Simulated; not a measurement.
# Heat capacity of LiPd from its phonons

LiPd, cubic, space group Pm3̄m (No. 221), a = 2.938 Å. The phonons behind the curve were computed with PBEsol by linear response on a 4 × 4 × 4 mesh of wavevectors (a plane-wave cutoff of 420 eV and 16 × 16 × 16 k-points), at the computed lattice constants.

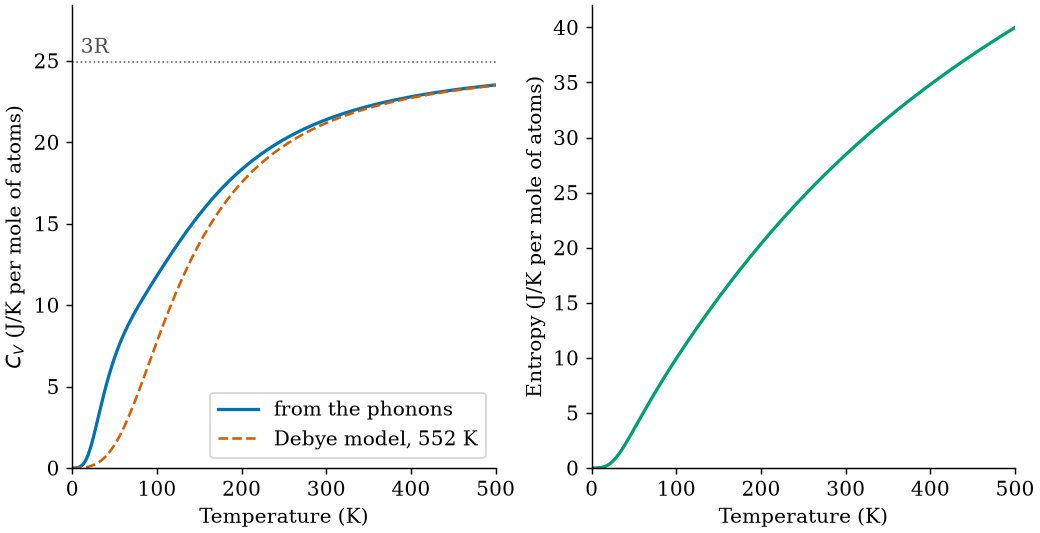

At 300 K the heat capacity is 21.4 J/K per mole of atoms, 86 % of the classical 3R = 24.9. Half of 3R is reached at 108 K and 90 % at 368 K. The highest phonon frequency is 457 cm⁻¹, which corresponds to 657 K: far below that temperature the stiffest modes are hardly excited. The dashed line is a Debye model with 552 K, taken from the second moment of the spectrum. It departs most near 62 K, where it is 5.7 J/K lower than the sum over the computed modes. The vibrational entropy at 300 K is 28.4 J/K per mole of atoms. All of this is harmonic, at constant volume.

The run (DFPT phonons, PBEsol, LiPd, 2 atoms, k-mesh 16×16×16, cutoff 420 eV, q-mesh 4×4×4) took 4 min on 4 threads of Arm Neoverse V2, shared host.
